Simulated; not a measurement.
**V_Br (site 2) in Li6MgBr8 (Fm-3m), charge 0**

Aim: the structure, spin and electronic states of V_Br (site 2) in Li6MgBr8 (Fm-3m) with charge 0. The model is a cell of 60 host atoms with 1 Br taken out.

Method: plane-wave PAW DFT, r2SCAN; relaxation and single points of a defect supercell.

## (1) The structure

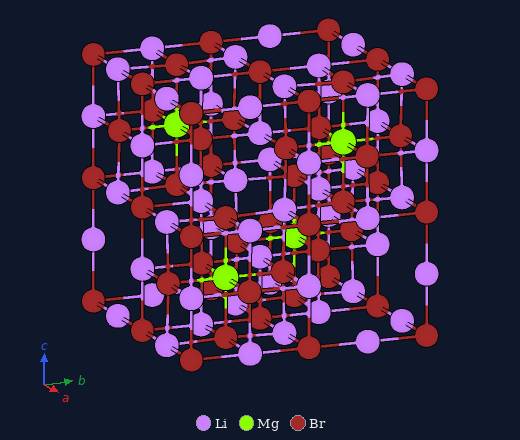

Start, viewed slightly off an axis; lithium purple, magnesium green, bromine red. Some periodic images of atoms are drawn too.

The cell holds 59 atoms: 24 Li, 4 Mg and 31 Br. Its edges and angles: a = 10.980 Å, b = 10.980 Å, c = 10.980 Å, α = 90.0°, β = 90.0°, γ = 90.0°. It derives from Li6MgBr8 (space group Fm-3m). Nearest the centre at fractional (0.250, 0.250, 0.750): Li2 at 2.74 Å, Li7 at 2.74 Å, Li13 at 2.74 Å, Li9 at 2.74 Å, Li21 at 2.74 Å, Li17 at 2.74 Å, Br54 at 3.88 Å, Br53 at 3.88 Å.

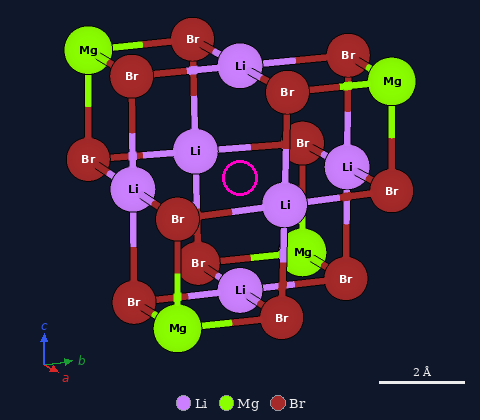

The atoms within 5 Å of the centre. A ring marks the centre wherever it is empty.

The host's dielectric constants go in as inputs: 3.52 for the electrons alone, 11.03 with the ions, from a response run on this crystal (DFPT, PBEsol) at that run's own cell.

The cell's shortest repeat is 11.0 Å.

The total moment is held at 1 μB.

## (2) Geometry, r2SCAN

Random displacements of about 0.08 Å break the site symmetry at the start, so that the relaxation can reach a distorted minimum if there is one. Forces are taken at the zone centre alone. The electron count is odd, so at least one spin is unpaired; this run locks the moment at 1 μB.

Input file q0_M1.relax_smeared/input.yaml:

```yaml
crystal:
  lattice:
    - [10.97961234, 0.0, 0.0]
    - [0.0, 10.97961234, 0.0]
    - [0.0, 0.0, 10.97961234]
  atoms:
    - { symbol: Li, position: [0.25, 0.0, 0.25] }
    - { symbol: Li, position: [0.25, 0.5, 0.75] }
    - { symbol: Li, position: [0.75, 0.0, 0.75] }
    - { symbol: Li, position: [0.75, 0.5, 0.25] }
    - { symbol: Li, position: [0.0, 0.25, 0.25] }
    - { symbol: Li, position: [0.0, 0.75, 0.75] }
    - { symbol: Li, position: [0.5, 0.25, 0.75] }
    - { symbol: Li, position: [0.5, 0.75, 0.25] }
    - { symbol: Li, position: [0.0, 0.25, 0.75] }
    - { symbol: Li, position: [0.0, 0.75, 0.25] }
    - { symbol: Li, position: [0.5, 0.25, 0.25] }
    - { symbol: Li, position: [0.5, 0.75, 0.75] }
    - { symbol: Li, position: [0.25, 0.0, 0.75] }
    - { symbol: Li, position: [0.25, 0.5, 0.25] }
    - { symbol: Li, position: [0.75, 0.0, 0.25] }
    - { symbol: Li, position: [0.75, 0.5, 0.75] }
    - { symbol: Li, position: [0.25, 0.25, 0.0] }
    - { symbol: Li, position: [0.25, 0.75, 0.5] }
    - { symbol: Li, position: [0.75, 0.25, 0.5] }
    - { symbol: Li, position: [0.75, 0.75, 0.0] }
    - { symbol: Li, position: [0.25, 0.25, 0.5] }
    - { symbol: Li, position: [0.25, 0.75, 0.0] }
    - { symbol: Li, position: [0.75, 0.25, 0.0] }
    - { symbol: Li, position: [0.75, 0.75, 0.5] }
    - { symbol: Mg, position: [0.0, 0.0, 0.0] }
    - { symbol: Mg, position: [0.0, 0.5, 0.5] }
    - { symbol: Mg, position: [0.5, 0.0, 0.5] }
    - { symbol: Mg, position: [0.5, 0.5, 0.0] }
    - { symbol: Br, position: [0.25, 0.25, 0.25] }
    - { symbol: Br, position: [0.25, 0.75, 0.75] }
    - { symbol: Br, position: [0.75, 0.25, 0.75] }
    - { symbol: Br, position: [0.75, 0.75, 0.25] }
    - { symbol: Br, position: [0.25, 0.25, 0.75] }
    - { symbol: Br, position: [0.25, 0.75, 0.25] }
    - { symbol: Br, position: [0.75, 0.25, 0.25] }
    - { symbol: Br, position: [0.75, 0.75, 0.75] }
    - { symbol: Br, position: [0.0, 0.24328835, 0.0] }
    - { symbol: Br, position: [0.0, 0.74328835, 0.5] }
    - { symbol: Br, position: [0.5, 0.24328835, 0.5] }
    - { symbol: Br, position: [0.5, 0.74328835, 0.0] }
    - { symbol: Br, position: [0.25671165, 0.0, 0.5] }
    - { symbol: Br, position: [0.25671165, 0.5, 0.0] }
    - { symbol: Br, position: [0.75671165, 0.0, 0.0] }
    - { symbol: Br, position: [0.75671165, 0.5, 0.5] }
    - { symbol: Br, position: [0.24328835, 0.0, 0.0] }
    - { symbol: Br, position: [0.24328835, 0.5, 0.5] }
    - { symbol: Br, position: [0.74328835, 0.0, 0.5] }
    - { symbol: Br, position: [0.74328835, 0.5, 0.0] }
    - { symbol: Br, position: [0.0, 0.0, 0.75671165] }
    - { symbol: Br, position: [0.0, 0.5, 0.25671165] }
    - { symbol: Br, position: [0.5, 0.0, 0.25671165] }
    - { symbol: Br, position: [0.5, 0.5, 0.75671165] }
    - { symbol: Br, position: [0.0, 0.0, 0.24328835] }
    - { symbol: Br, position: [0.0, 0.5, 0.74328835] }
    - { symbol: Br, position: [0.5, 0.0, 0.74328835] }
    - { symbol: Br, position: [0.5, 0.5, 0.24328835] }
    - { symbol: Br, position: [0.0, 0.25671165, 0.5] }
    - { symbol: Br, position: [0.0, 0.75671165, 0.0] }
    - { symbol: Br, position: [0.5, 0.25671165, 0.0] }
    - { symbol: Br, position: [0.5, 0.75671165, 0.5] }
  supercell: [1, 1, 1]
  defects: [{ vacancy: 32 }]
basis:
  ecutwfc: 500
  xc_grid: 2
hamiltonian:
  xc: r2scan
kpoints:
  mp_grid: { grid: [1, 1, 1] }
magnetization:
  spin_polarized: true
  initial_magnetization: 1
  spin_locking: { lock_magnetization: hard }
scf:
  occupations: { method: fermi_dirac, width: 0.01 }
  max_iter: 80
output:
  forces: true
  charged_corrections: { epsilon: 3.52, static_epsilon: 11.03 }
relax:
  f_tol: 0.01
  max_steps: 80
  random_displacement: { amplitude: 0.08, seed: 7 }
checkpoint:
  write: "../q0_M1.relax_smeared.run"
  compress: false
  write_wavefunctions: true
  write_every: 100000
```

Command:

```bash
$ dft run input.yaml --threads 4 --pin off --max-ram 7536MiB --backend cpu --events-out ev --progress --plain --runs-dir out
```

Numbers of over 12 decimals in the logs are rounded to 6 here.

Output:

```text
[... repeated set-up lines and file paths are left out, and long positions are rounded to six places ...]
Warning: This run holds its total moment fixed (magnetization.spin_locking.lock_magnetization: hard) and mixes its density by anderson or broyden (scf.mixing.algorithm, typed or taken by auto). [...]
Engine: dft, x86_64-unknown-linux-gnu
Pseudopotentials: kind: paw
Pseudopotential: Li, paw, valence charge 3, recommended cutoff 500 eV (meta_gga), Li.paw
Pseudopotential: Mg, paw, valence charge 10, recommended cutoff 500 eV (meta_gga), Mg.paw
Pseudopotential: Br, paw, valence charge 7, recommended cutoff 500 eV (meta_gga), Br.paw
Functional definition: r2SCAN
  parameter k0 = 0.174
  parameter k1 = 0.065
  parameter a1 = 4.9479
  exchange = r2scan_x(k0 = k0, k1 = k1, a1 = a1)
  correlation = r2scan_c
Crystal: 59 atoms, lattice volume = 1323.613 Å³
Basis set: ecut = 500 eV, 33401 PW (Γ), exchange–correlation on 162×162×162 points (8 copies of the dense FFT grid, shifted against one another)
Bands: 224, of which v1, the nominal top of the filled ones, is band 165 counted from 1 (164 counted from 0)
Symmetry: 1 space group operations
k-points: 1
Non-local potential: Li, projectors of the file, l = 0: 3, l = 1: 2, l = 2: 1
Non-local potential: Mg, projectors of the file, l = 0: 3, l = 1: 2, l = 2: 1
Non-local potential: Br, projectors of the file, l = 0: 2, l = 1: 2, l = 2: 2
PAW form: soft (Blöchl's): semilocal exchange-correlation on the pseudo side does not see the compensation charge
PAW frozen core: Mg, regenerated for the run's functional (the file was generated under x = pbe(κ = 0.804, μ = 0.219515), c = pbe(β = 0.066725))
PAW frozen core: Br, regenerated for the run's functional (the file was generated under x = pbe(κ = 0.804, μ = 0.219515), c = pbe(β = 0.066725))
PAW one-centre angular grid: Li, 302 points (default); XC on 327 of its mesh's 2665 points in the sphere
PAW one-centre angular grid: Mg, 302 points (default); XC on 224 Gauss nodes
PAW one-centre angular grid: Br, 302 points (default); XC on 160 Gauss nodes
Initial density: superposition of atomic densities (chi_scale 0.1, normalization cell, long waves kept (reshape's long-wave potential 0.18 eV rms))
Starting moments: Σ|m| = 1 μB on 59 of 59 sites
Initial wavefunctions: pseudopotential atomic-orbital guess
Functional: x = r2scan, c = r2scan; τ floored in thin density (d = 2e-4 eV/Å³)
SCF iter   1: F=—  HF=-99307.109320 eV  |F-HF|=—  |Δ(HF+E_count)|=         —  Δρ=1.89e-2 (↑1.73e-2 ↓1.89e-2)  dr2=1.89e1  dr2_τ=2.00e-2  dr2_m=3.86e-2  M=1.000 μB ∫|m|=1.008 μB  β_m=1.20  ethr=3.10e-3  ⟨swp⟩=7.0  Hψ=2034  notcnv=0  defer=89
preconditioner: auto → Resta (q_TF=auto, 2.163 Å⁻¹)  ε∞=3.2  [insulator: Δε(μ)=1.118 eV  Ē_g=9.313 eV  σ=0.010 eV  W_gap=1.00  n_scr=250 (ndim 8)  ℏωp=14.0 eV  f_vac=0.003  D(μ)=0.00/eV (n_scr^D=0)  ε∞_Penn≈3.2]
spin=Collinear: Resta preconditioning applied to the charge; magnetization (m = ρ↑ − ρ↓) channel mixes plain (no charge-response kernel on spin).
SCF iter   2: F=—  HF=-99307.219803 eV  |F-HF|=—  |Δ(HF+E_count)|=   1.10e-1  Δρ=1.22e-2 (↑1.22e-2 ↓1.18e-2)  dr2=8.03e0  dr2_τ=2.92e-2  dr2_m=1.02e-3  M=1.000 μB ∫|m|=1.078 μB  β_m=1.20  ethr=3.10e-3  ⟨swp⟩=3.0  Hψ=813  notcnv=0  defer=105  κ⁻¹=1.0e0(r=1)
SCF iter   3: F=—  HF=-99306.046424 eV  |F-HF|=—  |Δ(HF+E_count)|=    1.17e0  Δρ=3.72e-3 (↑2.99e-3 ↓3.72e-3)  dr2=6.68e-1  dr2_τ=8.77e-3  dr2_m=4.16e-3  M=1.000 μB ∫|m|=1.057 μB  β_m=1.20  ethr=2.44e-3  ⟨swp⟩=4.5  Hψ=800  notcnv=0  defer=101  κ⁻¹=1.7e-2(r=2)
SCF iter   4: F=—  HF=-99306.207790 eV  |F-HF|=—  |Δ(HF+E_count)|=   1.61e-1  Δρ=1.89e-3 (↑1.89e-3 ↓1.58e-3)  dr2=2.16e-1  dr2_τ=1.08e-3  dr2_m=2.34e-3  M=1.000 μB ∫|m|=1.048 μB  β_m=1.20  ethr=2.03e-4  ⟨swp⟩=3.5  Hψ=709  notcnv=0  defer=104  κ⁻¹=9.3e-3(r=3)
SCF iter   5: F=—  HF=-99306.246804 eV  |F-HF|=—  |Δ(HF+E_count)|=   3.90e-2  Δρ=5.71e-4 (↑5.71e-4 ↓4.70e-4)  dr2=1.90e-2  dr2_τ=1.14e-4  dr2_m=3.98e-4  M=1.000 μB ∫|m|=1.039 μB  β_m=1.20  ethr=6.57e-5  ⟨swp⟩=3.0  Hψ=780  notcnv=0  defer=104  κ⁻¹=2.0e-3(r=4)
SCF iter   6: F=—  HF=-99306.251513 eV  |F-HF|=—  |Δ(HF+E_count)|=   4.71e-3  Δρ=3.81e-4 (↑3.55e-4 ↓3.81e-4)  dr2=8.28e-3  dr2_τ=8.89e-5  dr2_m=8.89e-6  M=1.000 μB ∫|m|=1.037 μB  β_m=1.20  ethr=5.78e-6  ⟨swp⟩=4.0  Hψ=701  notcnv=0  defer=104  κ⁻¹=1.3e-4(r=5)
SCF iter   7: F=—  HF=-99306.254007 eV  |F-HF|=—  |Δ(HF+E_count)|=   2.49e-3  Δρ=1.29e-4 (↑1.29e-4 ↓1.07e-4)  dr2=1.06e-3  dr2_τ=7.90e-6  dr2_m=1.98e-5  M=1.000 μB ∫|m|=1.042 μB  β_m=1.20  ethr=2.52e-6  ⟨swp⟩=3.5  Hψ=632  notcnv=0  defer=104  κ⁻¹=4.6e-5(r=6)
SCF iter   8: F=—  HF=-99306.256151 eV  |F-HF|=—  |Δ(HF+E_count)|=   2.14e-3  Δρ=5.80e-5 (↑5.80e-5 ↓5.57e-5)  dr2=1.67e-4  dr2_τ=1.77e-6  dr2_m=7.72e-7  M=1.000 μB ∫|m|=1.039 μB  β_m=1.20  ethr=3.22e-7  ⟨swp⟩=2.5  Hψ=793  notcnv=0  defer=104  κ⁻¹=8.3e-6(r=7)
SCF iter   9: F=—  HF=-99306.256221 eV  |F-HF|=—  |Δ(HF+E_count)|=   7.06e-5  Δρ=3.64e-5 (↑3.43e-5 ↓3.64e-5)  dr2=6.21e-5  dr2_τ=5.56e-7  dr2_m=4.38e-7  M=1.000 μB ∫|m|=1.039 μB  β_m=1.20  ethr=5.06e-8  ⟨swp⟩=2.0  Hψ=524  notcnv=0  defer=104  κ⁻¹=2.3e-6(r=8)
SCF iter  10: F=—  HF=-99306.256265 eV  |F-HF|=—  |Δ(HF+E_count)|=   4.36e-5  Δρ=9.08e-6 (↑8.51e-6 ↓9.08e-6)  dr2=4.53e-6  dr2_τ=5.37e-8  dr2_m=1.58e-7  M=1.000 μB ∫|m|=1.039 μB  β_m=1.20  ethr=1.89e-8  ⟨swp⟩=2.0  Hψ=533  notcnv=0  defer=104  κ⁻¹=4.9e-7(r=8)
SCF iter  11: F=—  HF=-99306.256264 eV  |F-HF|=—  |Δ(HF+E_count)|=   7.98e-7  Δρ=6.13e-6 (↑6.13e-6 ↓5.80e-6)  dr2=1.73e-6  dr2_τ=2.27e-8  dr2_m=1.15e-8  M=1.000 μB ∫|m|=1.039 μB  β_m=1.20  ethr=7.60e-10  ⟨swp⟩=3.5  Hψ=1115  notcnv=0  κ⁻¹=1.9e-6(r=8)
SCF iter  12: F=-99306.256266 eV  HF=-99306.256266 eV  |F-HF|=1.25e-7  |Δ(HF+E_count)|=   1.51e-6  Δρ=2.55e-6 (↑2.33e-6 ↓2.55e-6)  dr2=2.62e-7  dr2_τ=3.48e-9  dr2_m=4.63e-9  M=1.000 μB ∫|m|=1.039 μB  ethr=5.25e-10  ⟨swp⟩=3.5  Hψ=1024  notcnv=0
SCF 1 converged in 12 iterations: F = -99306.256266 eV  dr2 = 2.62e-7
  greatest PAW one-centre occupation: 1.000 electrons in one spin orbital (limit 2), on the Mg atom at site 27 (counted from 0), in its partial waves of l = 0
relax step   1: F+E_penalty+E_count = -99306.25626585 eV  Δ(F+E_penalty+E_count) = +0.000e0 eV  max|allowed force component| = 5.271e-1 eV/Å  Δτ_max = 0.0000 Å  (12 SCF iters, dr2 threshold 2.50e-6 eV, accepted)
[... the SCF cycles and remarks between the steps are left out from here to the last step ...]
relax step   2: F+E_penalty+E_count = -99306.50606980 eV  Δ(F+E_penalty+E_count) = -2.498e-1 eV  max|allowed force component| = 3.499e-1 eV/Å  Δτ_max = 0.1990 Å  (9 SCF iters, dr2 threshold 1.74e-5 eV, accepted)
relax step   3: F+E_penalty+E_count = -99306.74791165 eV  Δ(F+E_penalty+E_count) = -2.418e-1 eV  max|allowed force component| = 1.397e-2 eV/Å  Δτ_max = 0.1147 Å  (8 SCF iters, dr2 threshold 7.65e-6 eV, accepted)
relax step   4: F+E_penalty+E_count = -99306.74791200 eV  Δ(F+E_penalty+E_count) = -3.465e-7 eV  max|allowed force component| = 1.398e-2 eV/Å  Δτ_max = 0.0000 Å  (5 SCF iters, accepted)
SCF iter   1: F=—  HF=-99306.745599 eV  |F-HF|=—  |Δ(HF+E_count)|=         —  Δρ=3.33e-4 (↑2.88e-4 ↓3.33e-4)  dr2=3.26e-3  dr2_τ=1.35e-3  dr2_m=1.16e-5  M=1.000 μB ∫|m|=1.039 μB  β_m=1.20  ethr=8.14e-6  ⟨swp⟩=6.5  Hψ=1240  notcnv=0  defer=108
SCF iter   2: F=—  HF=-99306.747364 eV  |F-HF|=—  |Δ(HF+E_count)|=   1.77e-3  Δρ=2.20e-4 (↑2.20e-4 ↓2.18e-4)  dr2=1.59e-3  dr2_τ=3.83e-5  dr2_m=1.01e-7  M=1.000 μB ∫|m|=1.039 μB  β_m=1.20  ethr=9.90e-7  ⟨swp⟩=2.0  Hψ=828  notcnv=0  defer=108  κ⁻¹=1.0e0(r=1)
SCF iter   3: F=—  HF=-99306.747684 eV  |F-HF|=—  |Δ(HF+E_count)|=   3.20e-4  Δρ=9.81e-5 (↑9.58e-5 ↓9.81e-5)  dr2=3.22e-4  dr2_τ=5.69e-6  dr2_m=1.60e-7  M=1.000 μB ∫|m|=1.039 μB  β_m=1.20  ethr=4.85e-7  ⟨swp⟩=2.0  Hψ=641  notcnv=0  defer=108  κ⁻¹=2.2e-1(r=2)
SCF iter   4: F=—  HF=-99306.747813 eV  |F-HF|=—  |Δ(HF+E_count)|=   1.29e-4  Δρ=2.21e-5 (↑2.12e-5 ↓2.21e-5)  dr2=2.56e-5  dr2_τ=4.82e-8  dr2_m=3.20e-8  M=1.000 μB ∫|m|=1.039 μB  β_m=1.20  ethr=9.78e-8  ⟨swp⟩=2.0  Hψ=670  notcnv=0  defer=108  κ⁻¹=2.5e-3(r=3)
SCF iter   5: F=—  HF=-99306.749380 eV  |F-HF|=—  |Δ(HF+E_count)|=   1.57e-3  Δρ=9.31e-6 (↑9.31e-6 ↓7.01e-6)  dr2=2.88e-6  dr2_τ=2.58e-8  dr2_m=9.32e-8  M=1.000 μB ∫|m|=1.039 μB  β_m=1.20  ethr=7.79e-9  ⟨swp⟩=2.0  Hψ=595  notcnv=0  defer=108  κ⁻¹=7.7e-4(r=4)
SCF iter   6: F=—  HF=-99306.749381 eV  |F-HF|=—  |Δ(HF+E_count)|=   5.72e-7  Δρ=4.68e-6 (↑4.10e-6 ↓4.68e-6)  dr2=7.09e-7  dr2_τ=1.76e-8  dr2_m=9.54e-9  M=1.000 μB ∫|m|=1.039 μB  β_m=1.20  ethr=8.76e-10  ⟨swp⟩=2.0  Hψ=585  notcnv=0  defer=108  κ⁻¹=2.4e-4(r=5)
SCF iter   7: F=—  HF=-99306.749381 eV  |F-HF|=—  |Δ(HF+E_count)|=   3.04e-7  Δρ=2.56e-6 (↑2.56e-6 ↓2.48e-6)  dr2=2.29e-7  dr2_τ=7.08e-9  dr2_m=1.34e-9  M=1.000 μB ∫|m|=1.039 μB  β_m=1.20  ethr=2.15e-10  ⟨swp⟩=2.0  Hψ=534  notcnv=0  defer=108  κ⁻¹=4.5e-5(r=6)
SCF iter   8: F=—  HF=-99306.749381 eV  |F-HF|=—  |Δ(HF+E_count)|=   2.13e-7  Δρ=8.85e-7 (↑8.85e-7 ↓7.57e-7)  dr2=2.22e-8  dr2_τ=3.26e-10  dr2_m=4.94e-10  M=1.000 μB ∫|m|=1.039 μB  β_m=1.20  ethr=3.04e-11  ⟨swp⟩=3.5  Hψ=1114  notcnv=0  κ⁻¹=8.9e-6(r=7)
SCF iter   9: F=-99306.749381 eV  HF=-99306.749381 eV  |F-HF|=4.07e-9  |Δ(HF+E_count)|=   2.29e-8  Δρ=4.80e-7 (↑4.21e-7 ↓4.80e-7)  dr2=5.38e-9  dr2_τ=4.11e-11  dr2_m=5.56e-11  M=1.000 μB ∫|m|=1.039 μB  ethr=6.75e-12  ⟨swp⟩=3.0  Hψ=875  notcnv=0
SCF 5 converged in 9 iterations: F = -99306.749381 eV  dr2 = 5.38e-9
relax step   5: F+E_penalty+E_count = -99306.74938107 eV  Δ(F+E_penalty+E_count) = -1.469e-3 eV  max|allowed force component| = 3.677e-3 eV/Å  Δτ_max = 0.0177 Å  (9 SCF iters, accepted)
NSCF: frozen V_eff on 1 k-points
the band table was solved once a step of the walk had ended and its energy, with any forces and stress, was formed, with the checks that follow a solve (2406 applications of the Hamiltonian). They found nothing against the state; [...]
iter 1 solved again at ethr=1.77e-12 eV; its pass at ethr=3.10e-3 eV (dr2=5.81e-9 eV) is discarded
SCF iter   1: F=—  HF=-99306.749381 eV  |F-HF|=—  |Δ(HF+E_count)|=         —  Δρ=4.80e-7 (↑4.21e-7 ↓4.80e-7)  dr2=5.38e-9  dr2_τ=4.15e-11  dr2_m=5.53e-11  M=1.000 μB ∫|m|=1.039 μB  β_m=1.20  ethr=1.77e-12  ⟨swp⟩=2.0  Hψ=1512  notcnv=0
SCF iter   2: F=-99306.749381 eV  HF=-99306.749381 eV  |F-HF|=2.68e-9  |Δ(HF+E_count)|=   1.94e-9  Δρ=3.36e-7 (↑3.36e-7 ↓3.22e-7)  dr2=3.08e-9  dr2_τ=2.27e-11  dr2_m=2.14e-12  M=1.000 μB ∫|m|=1.039 μB  ethr=1.64e-12  ⟨swp⟩=2.0  Hψ=779  notcnv=0
SCF 6 converged in 2 iterations: F = -99306.749381 eV  dr2 = 3.08e-9
NSCF: frozen V_eff on 1 k-points
the band table was solved once a step of the walk had ended and its energy, with any forces and stress, was formed, with the checks that follow a solve (1724 applications of the Hamiltonian). They found nothing against the state; [...]
SCF converged after 2 iterations
Stability not checked: this state was not tested for a lower state beside it, because the mixer in use, unlike msr1, does not test its closes by its own steps (another_mixer; see scf.mixing.algorithm and scf.lower_state_search)
Magnetization: 1.0000 μB (165.0000 up, 164.0000 down)
Absolute magnetization: 1.0392 μB (∫|ρ↑−ρ↓|, with the PAW one-centre terms)
Spin contamination: 0.0009 ħ² per cell (⟨S²⟩ above its minimum at these occupations)
Per-site moments (μB) at R_I (Å): [(0.00161141, 1.127381), (0.022112, 1.125011), (0.00161319, 1.127416), [... 56 left out ...]
Free energy (F): -99306.749381 eV
Harris-Foulkes:  -99306.749381 eV  (|F-HF|=2.68e-9)
Internal energy: -99306.749381 eV  (E = F + TS)
E sigma→0 (E₀):  -99306.749381 eV
Fermi energy:    5.909470 (↑ 6.281375, ↓ 4.010028) eV
--- Per-component energies (eV) ---
  E_band       = -4384.570523
  E_kinetic    = 5004.577375
  E_local      = -17696.038962  (includes V_loc(G=0)·N_el)
  E_nonlocal   = 1754.491987
  E_hartree    = 5667.176273
  E_xc         = -8162.341515
  E_vxc        = -4103.988045  (∫ρ·V_xc dr)
  E_paw        = -72085.966414  (= ΣΔE_a)
  E_vpaw       = -890.143699  (= ΣTr[D̂ρ^β])
  E_aug_tail   = -0.002301  (compensation charges beyond the density's cutoff)
  E_vtau       = 212.180723  (kinetic-family band-sum trace: ∫τ·v_τ [+ j·A + Jᵃ·Aᵃ] dr)
  E_ewald      = -13783.636987
  E_core_change = -5.008838  (= ΣΔE_core)
  E_smearing   = -0.000000  (= −TS)
  E_closure    = 0.000000  (closes the sum)
  Σ components = -99306.749381   (vs F -99306.749381, Δ=0.00e0)
--- Forces (eV/Å), atoms counted from 1 ---
  atom   1  Li     0.00129803    -0.00067934    -0.00067898
  atom   2  Li     0.00015069     0.00070360    -0.00063766
  [... 4 atoms left out ...]
  atom   7  Li    -0.00271605    -0.00084504    -0.00001180
  [... 1 atom left out ...]
  atom   9  Li    -0.00046569    -0.00064955    -0.00106304
  [... 3 atoms left out ...]
  atom  13  Li     0.00156592     0.00247054    -0.00042409
  [... 3 atoms left out ...]
  atom  17  Li     0.00098166    -0.00086590    -0.00200203
  [... 3 atoms left out ...]
  atom  21  Li     0.00030668    -0.00067684     0.00315664
  [... 22 atoms left out ...]
  atom  44  Br    -0.00080727    -0.00106759     0.00105104
  [... 6 atoms left out ...]
  atom  51  Br     0.00056852     0.00026121     0.00018834
  [... 1 atom left out ...]
  atom  53  Br     0.00031077    -0.00044302    -0.00025224
  atom  54  Br     0.00252169    -0.00098141    -0.00087748
  [... 5 atoms left out ...]
  max |Σ_I F_I| component: 2.80e-2 eV/Å
--- Band table (eV) ---
  k-point 0 ↑: bands = ["-75.3967", "-75.3963", "-75.3963", "-75.3949", [... 216 left out ...] "11.0215", "11.0217", "11.1720", "11.1721"]
  k-point 0 ↓: bands = ["-75.3967", "-75.3963", "-75.3963", "-75.3949", [... 216 left out ...] "11.0262", "11.0264", "11.1773", "11.1774"]
--- Relaxed structure (5 steps of the walk, 5 accepted, 0 SCFs on fresh bases) ---
  F+E_penalty+E_count = -99306.74938107 eV   max|allowed force component| = 3.677e-3 eV/Å
  atoms:
    - { symbol: Li, position: [0.250428, 0.000119, 0.249821] }
    - { symbol: Li, position: [0.250678, 0.495848, 0.749708] }
    [... 4 atoms left out ...]
    - { symbol: Li, position: [0.498277, 0.248955, 0.749594] }
    [... 1 atom left out ...]
    - { symbol: Li, position: [0.003642, 0.248943, 0.749638] }
    [... 3 atoms left out ...]
    - { symbol: Li, position: [0.250473, 0.001320, 0.749657] }
    [... 3 atoms left out ...]
    - { symbol: Li, position: [0.250634, 0.248937, -0.002862] }
    [... 3 atoms left out ...]
    - { symbol: Li, position: [0.250694, 0.248942, 0.502036] }
    [... 22 atoms left out ...]
    - { symbol: Br, position: [0.244517, 0.000637, -0.002021] }
    [... 6 atoms left out ...]
    - { symbol: Br, position: [0.498995, 0.497345, 0.755800] }
    [... 1 atom left out ...]
    - { symbol: Br, position: [0.002226, 0.497357, 0.743461] }
    - { symbol: Br, position: [0.498888, 0.000624, 0.743567] }
    [... 5 atoms left out ...]
```

Elapsed: 60 s, on 4 threads of AMD EPYC 9R45, shared host; peak memory 2.8 GiB; 3.9 min of CPU time.

(Part 1 of 2 ends here.)

[Logs are printed without paths, hosts, clocks, repeated set-up lines and the standing remarks that a program may print on its own settings, such as how far it seeks lower states.]

[Hosts, paths, dates, database ids (printed as entryN), source tags and the programs' standing remarks are cut or masked in the printed files.]

[A defect's name tells the site on which it was built; relaxed atoms can leave that site.]

[For some hosts the program warned that the k-mesh of the response run may be too coarse for force constants and the static dielectric constant; such warnings are not shown here.]
